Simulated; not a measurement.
Input

```
crystal:
  lattice:
    - [2.8334174253, 1.6358743132, 2.3392618725]
    - [-2.8334174253, 1.6358743132, 2.3392618725]
    - [0.0, -3.2717486264, 2.3392618725]
  atoms:
    - { symbol: Sc, position: [0.0, 0.0, 0.0] }
    - { symbol: F, position: [0.5, 0.275, 0.725] }
    - { symbol: F, position: [0.725, 0.5, 0.275] }
    - { symbol: F, position: [0.275, 0.725, 0.5] }
basis:
  ecutwfc: 420
kpoints:
  mp_grid: { grid: [6, 6, 6] }
hamiltonian:
  xc: lda
scf:
  occupations: { method: gaussian, width: 0.02 }
output:
  forces: true
  stress: true
  eigenvalues: true
  write_density: true
  write_potential: true
  elf: true
  volumetric_format: npy
relax:
  adjacent_minimum: "off"
  f_tol: 0.01
  max_steps: 40
```

Run with:

```sh
dft run input.yaml --threads 1 --pin off --max-ram 2560MiB --backend cpu --events-out ev --progress --plain --runs-dir out
```

Below, planes, directions and counts refer to the conventional cell (a = 5.67 Å, b = 5.67 Å, c = 7.02 Å, α = 90.00°, β = 90.00°, γ = 120.00°).

The fields are those of the run's last geometry, not of the input's.

Space group R-3m; computed pressure about −4 GPa in this cell.

Theory: DFT LDA, scalar-relativistic, plane waves, PAW.

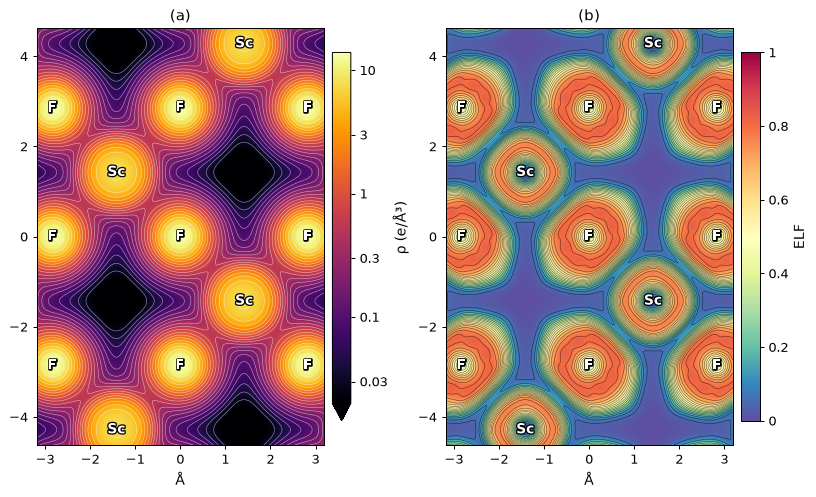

ScF$_{3}$. (a) valence pseudo-density; (b) ELF on the (101) plane of the conventional cell.

The density is the valence pseudo-density of a PAW calculation; it isn't the true density close to the nuclei.

> What do the fields say about this system?

The plane passes through Sc and F nuclei.
Sc–F (2.01 Å): ρ at the midpoint is about 0.55 e/Å³; the ELF peaks at about 0.80 in the valence shell of F, 0.6 Å from its nucleus, and drops to about 0.10 between the two atoms: no localised pair shows between them.
Between the atoms the lowest density in this plane is 0.009 e/Å³.
The features right at Sc lie inside the PAW spheres, where the map follows smoothed inner orbitals and isn't to be read closely.

> Metal or insulator at this level of theory?

It is gapped, with a Kohn–Sham gap of 6.2 eV on the k-point mesh, an upper bound to the gap of this method.

Cost: the LDA relaxation behind this (4 atoms in its input) took 17 s on one thread of AMD EPYC 9R45 (Zen 5), with a peak memory of 0.41 GiB. The host was shared with other jobs. The program was a development build.
